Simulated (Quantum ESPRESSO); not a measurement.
# Bands of WO₃ along high-symmetry lines

WO₃ in the cubic space group Pm3̄m; a = 3.806 Å. The bands below were calculated in Quantum ESPRESSO with the PBEsol functional (a plane-wave cutoff of 980 eV). Dots are the computed points. Zero is the top of the valence band.

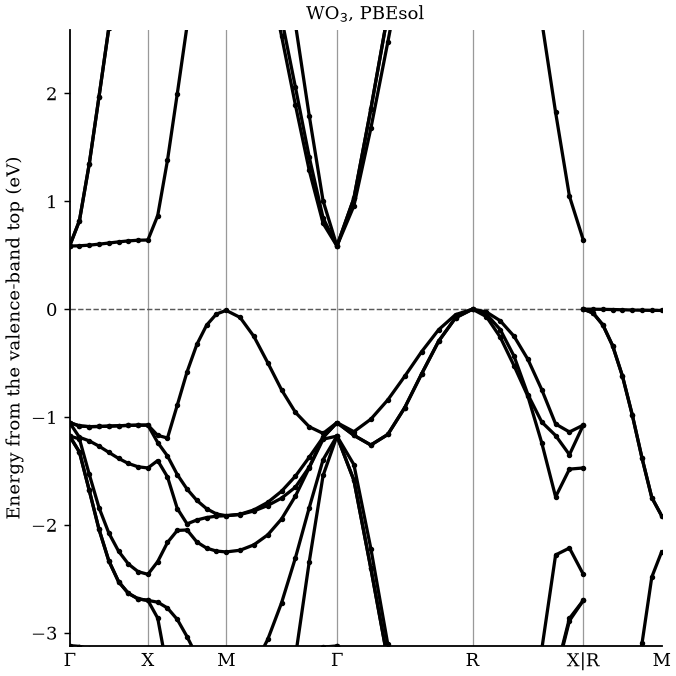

## Read from the plot

1. Where on the path is the highest filled state?
2. Where does the lowest empty state lie?
3. Is the gap on this path direct, and how large is it?

## Answers

1. At R. Another maximum, at M, lies only 12 meV lower.
2. At Γ.
3. Indirect, 0.59 eV; the smallest vertical gap is 1.64 eV.

Spin–orbit coupling is left out; with W in the crystal it would split and shift some of these bands, gaps included. The run says nothing on whether this crystal structure is the stable one.

Wall times in the study that this comes from, which may hold more runs than are used here (Quantum ESPRESSO's pw.x, PBEsol, WO3, 4 atoms, cutoff 72 Ry), all on 4 MPI ranks of Arm Neoverse V1, shared host:

| run | k-mesh | wall time |
| --- | --- | --- |
| SCF | 6×6×6 | 8.6 s |
| bands at fixed density | – | 5.3 s |

Each time is that of one step. Some steps read the files of earlier runs, which need not all be listed here.

[This study's Quantum ESPRESSO runs used version 7.5.]
